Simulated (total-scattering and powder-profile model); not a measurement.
# How small crystallites broaden the lines of PbMoO₄

Wulfenite (PbMoO₄) in the tetragonal space group I4₁/a, a = 5.431 Å and c = 12.107 Å. The lines were simulated for Cu Kα₁ and Kα₂ radiation with everything equal but the crystallites: large ones, ones of 20 nm and 8 nm, and ones with a microstrain of 0.1 %. The left panel shows the shape that the simulation gives one line, without its neighbours; the right one shows the widths of all lines. All widths are those of the Kα₁ line alone; the Kα₂ line beside it widens the peak that is measured.

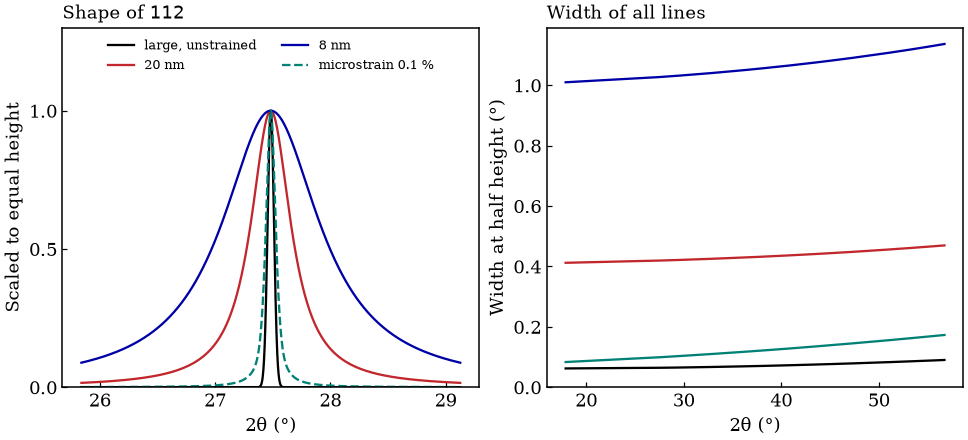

(112) at 27.5° is 0.064° wide for large, unstrained crystallites, which is the instrument's share, and 1.027° for crystallites of 8 nm. Scherrer's formula D = 0.9λ/(β cos θ), with the difference of 0.963° as β, gives 8.5 nm, close to the 8 nm put in. Microstrain, a spread of the lattice constants, broadens lines by 4ε tan θ and so acts most at high angles (0.083° to 0.173° wide over this range at 0.1 %), while the size broadens them by 1/cos θ, nearly evenly at low angles. That difference tells the two apart.
